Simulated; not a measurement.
# KI: 7 runs along one coordinate

System: KI (2 atoms in the cell).
Method: Kohn-Sham DFT of a periodic cell, PBE, all-electron LAPW, scalar-relativistic, no spin polarisation.

The 7 runs differ only in the geometry, by an even scaling of the cell at fixed fractional positions. The structure derives from an entry of the Crystallography Open Database.

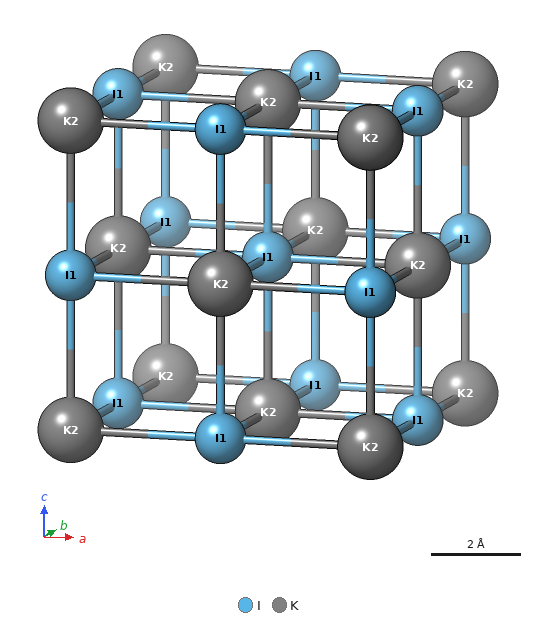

Figure 1. The structure of run 4 (ball-and-stick view of the cell 4 times as large as that of the calculation, set on its symmetry axes, seen slightly off an axis; atoms are numbered from 1 in the order of the input).

### Input of run 4
```yaml
crystal:
  lattice:
    - [0.0, 3.532775, 3.532775]
    - [3.532775, 0.0, 3.532775]
    - [3.532775, 3.532775, 0.0]
  atoms:
    - { symbol: I, position: [0.5, 0.5, 0.5] }
    - { symbol: K, position: [0.0, 0.0, 0.0] }
kpoints:
  mp_grid: { grid: [7, 7, 7] }
scf:
  occupations: { method: fermi_dirac, width: 0.05 }
hamiltonian:
  xc: pbe
  pseudopotentials: { kind: all_electron, lapw: { basis_error: 0.0005 } }
output:
  forces: true
  stress: true
  eigenvalues: true
```

Command:
```bash
dft run input.yaml --threads 1 --pin off --max-ram 3072MiB --backend cpu --events-out ev --progress --plain --runs-dir out
```

Lattice vectors (Å) and fractional positions of run 4:
```
   0.000000    3.532775    3.532775
   3.532775    0.000000    3.532775
   3.532775    3.532775    0.000000
I   0.500000  0.500000  0.500000
K   0.000000  0.000000  0.000000
```

Run 2 differs from it as follows:
```diff
-    - [0.0, 3.532775, 3.532775]
-    - [3.532775, 0.0, 3.532775]
-    - [3.532775, 3.532775, 0.0]
+    - [0.0, 3.4850289444, 3.4850289444]
+    - [3.4850289444, 0.0, 3.4850289444]
+    - [3.4850289444, 3.4850289444, 0.0]
```

### Results, with one run withheld

| run | volume per atom (Å³) | free energy per atom, from the lowest run given (meV) | pressure (GPa) | gap on the mesh (eV) |
| --- | --- | --- | --- | --- |
| 1 | 41.445 | 20.83 | 1.54 | 4.12 |
| 2 | 42.327 | ? | ? | ? |
| 3 | 43.209 | 7.74 | 0.87 | 4.01 |
| 4 | 44.091 | 3.76 | 0.59 | 3.97 |
| 5 | 44.973 | 1.23 | 0.33 | 3.92 |
| 6 | 45.854 | 0.03 | 0.11 | 3.88 |
| 7 | 46.736 | 0.00 | −0.09 | 3.84 |

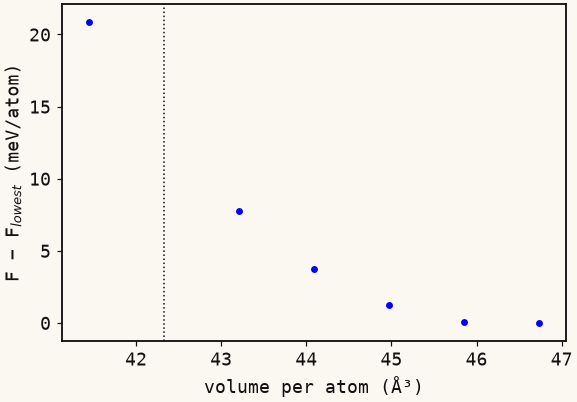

Figure 2. Free energy per atom of the runs given; the dotted line marks run 2.

Fit the runs given and predict run 2.

A cubic polynomial in V^(−2/3) (the Birch–Murnaghan form), fitted to the 6 runs given, misses them by at most 0.01 meV per atom. With x = V^(−2/3) − 0.07984 Å⁻², it reads F = 2.9427 + 2682.1 x + 5.9253e+05 x² + 2.7501e+06 x³ (meV per atom). At run 2 it gives 13.37 meV per atom, and the run itself gives 13.37. The slope of the fit gives a pressure −dF/dV of 1.18 GPa there, and the run prints 1.18 GPa. The fit has its minimum at 46.314 Å³ per atom, where V d²F/dV² gives 10.6 GPa: the bulk modulus at this level, since symmetry fixes the shape and the positions. The gap on the mesh goes, without turning, from 4.12 eV in run 1 to 3.84 eV in run 7; run 2 has 4.06 eV. These are gaps of this functional on this mesh, which can miss the band edges; they aren't the measured gap.

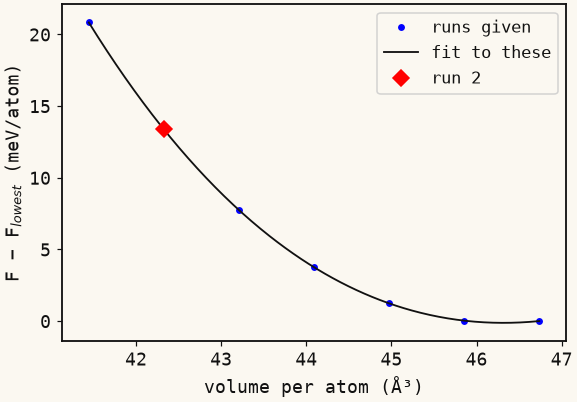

Figure 3. The fit and the withheld run.

### Output, shortened to warnings, some set-up lines, iterations and results (run 2)
```
Basis set: ecut = 130.69384534101067 eV, 283 PW (Γ), exchange–correlation at level 2
Symmetry: 48 space group operations
k-points: 20 of 343
Initial density: superposition of atomic densities (chi_scale 0.1, normalization cell, long waves kept (reshape's long-wave potential 0.00 eV rms))
[...]
SCF iter   1: F=—  HF=-210029.548098 eV  |F-HF|=—  |Δ(HF+E_count)|=         —  Δρ=9.96e-3  dr2=2.43e-1  ethr=7.15e-4  ⟨swp⟩=2.6  Hψ=2709  notcnv=0
SCF iter   2: F=—  HF=-210029.468315 eV  |F-HF|=—  |Δ(HF+E_count)|=   7.98e-2  Δρ=2.88e-3  dr2=1.86e-2  ethr=5.47e-5  ⟨swp⟩=2.0  Hψ=2260  notcnv=0
SCF iter   3: F=—  HF=-210029.476492 eV  |F-HF|=—  |Δ(HF+E_count)|=         —  Δρ=1.27e-3  dr2=3.63e-3  ethr=5.47e-5  ⟨swp⟩=2.0  Hψ=1378  notcnv=0
SCF iter   4: F=—  HF=-210029.479337 eV  |F-HF|=—  |Δ(HF+E_count)|=   2.85e-3  Δρ=2.24e-4  dr2=8.71e-5  ethr=1.07e-5  ⟨swp⟩=3.0  Hψ=1402  notcnv=0
SCF iter   5: F=—  HF=-210029.479587 eV  |F-HF|=—  |Δ(HF+E_count)|=   2.50e-4  Δρ=3.38e-5  dr2=1.91e-6  ethr=2.56e-7  ⟨swp⟩=3.0  Hψ=1356  notcnv=0
SCF iter   6: F=—  HF=-210029.479595 eV  |F-HF|=—  |Δ(HF+E_count)|=   7.60e-6  Δρ=4.36e-6  dr2=2.92e-8  ethr=5.61e-9  ⟨swp⟩=3.0  Hψ=1385  notcnv=0
SCF iter   7: F=-210029.479595 eV  HF=-210029.479595 eV  |F-HF|=7.71e-9  |Δ(HF+E_count)|=   1.28e-7  Δρ=9.89e-7  dr2=1.52e-9  ethr=8.58e-11  ⟨swp⟩=3.0  Hψ=1428  notcnv=0
SCF 1 converged in 7 iterations: F = -210029.479595 eV  dr2 = 1.52e-9
SCF converged after 7 iterations
Free energy (F): -210029.479595 eV
Harris-Foulkes:  -210029.479595 eV  (|F-HF|=7.71e-9)
Internal energy: -210029.479595 eV  (E = F + TS)
E sigma→0 (E₀):  -210029.479595 eV
Fermi energy:    5.607131 eV
--- Per-component energies (eV) ---
  E_band       = -1526.811230
  E_kinetic    = 221445.830774
  E_xc         = -5851.850358
  E_electrostatic = -425623.460011  (all electrons and nuclei)
  E_smearing   = -0.000000  (= −TS)
  E_closure    = 0.000000  (closes the sum)
  E_atoms      = -210023.970342  (free atoms, spherical and without spin; not in F)
  Σ components = -210029.479595   (vs F -210029.479595, Δ=0.00e0)
  Basis errors (estimates in eV, not in F): energy 2.2e-4 per atom: plane waves 2.0e-4 (1.0e-4 summed), levels above the bands 1.1e-46, relativity 5.5e-9, radial functions 2.0e-5, core shells 7.8e-8; eigenvalues (radial functions only) 1.3e-6; not estimated: angular momenta, meshes, grids; target …
--- Forces (eV/Å), atoms counted from 1 ---
  atom   1  I      0.00000000     0.00000000     0.00000000
  atom   2  K     -0.00000000     0.00000000     0.00000000
  max |Σ_I F_I| component: 9.04e-31 eV/Å
--- Stress (GPa, compression-positive) ---
        1.184144       0.000000       0.000000
        0.000000       1.184144      -0.000000
        0.000000      -0.000000       1.184144
  P = ⅓ Tr σ = 1.1841 GPa (11.841 kbar)
```

Timing: 7 timed runs behind this (PBE single point; inputs of 2 atoms) took 4.4 to 4.5 s of wall time each (median 4.4 s), on one thread of Arm Neoverse V1. The hosts were shared, so the times are rough. The program was a development build.
